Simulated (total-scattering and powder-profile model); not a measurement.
# Thermal motion in the pair distribution function of Ti₂FeSe₄

Ti₂FeSe₄ in the monoclinic space group C2/m, a = 13.549 Å, b = 3.559 Å, c = 6.258 Å and β = 117.4° (computed by DFT). G(r) was computed for neutrons from the same positions with three strengths of thermal motion, and cut at Q = 40 Å⁻¹.

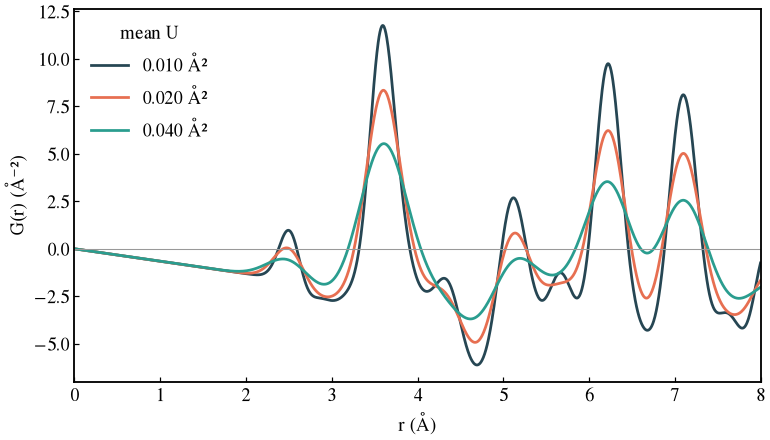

The highest peak shown, at 3.59 Å, sinks from 11.8 to 5.5 Å⁻² as the mean square displacement of the atoms (along one direction) goes from 0.010 to 0.040 Å². A pair's distance spreads by the displacements of both atoms, so its peak has the variance Uᵢ + Uⱼ; the number of pairs, and with it the area, stays. The model lets near neighbours move partly together, which keeps the first peaks sharper than the far ones. The run says nothing on whether this crystal structure is the stable one.
